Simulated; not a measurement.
# How the magnetic order of NiPt₃ melts

NiPt₃, cubic, space group Pm3̄m (No. 221), with a = 3.855 Å. Classical Heisenberg spins (512 of them), simulated by Monte Carlo with exchange couplings computed with PBE.

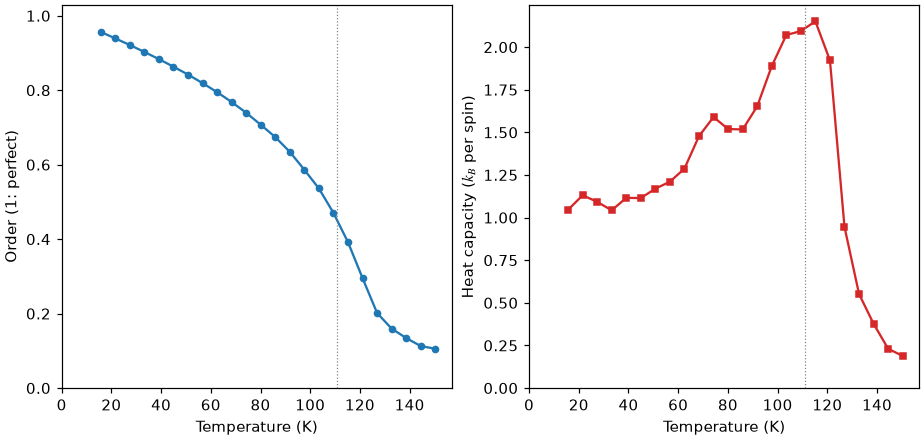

The heat capacity peaks near 111 K, where the ferromagnetic order breaks down. Mean-field theory with the same couplings puts the transition at 136 K, about 20 % higher, because it leaves out the fluctuations of neighbouring spins. Couplings and temperature belong to the order that was computed; the real material may order differently. Above the peak a little order remains because the simulated piece of crystal is finite, and the scatter of the points is statistical. Towards low temperature the heat capacity tends to one k_B per spin, not to zero: the spins are classical vectors.

Whether NiPt₃ takes this structure at room conditions isn't tested here.

Run time: 21 min on 2 threads of Arm Neoverse V1, shared host (SCF, exchange couplings and bands, from a saved state, PBE, spin-polarised, NiPt3, 4 atoms, k-mesh 10×10×10, cutoff 420 eV). The earlier runs whose files it reads are not counted.
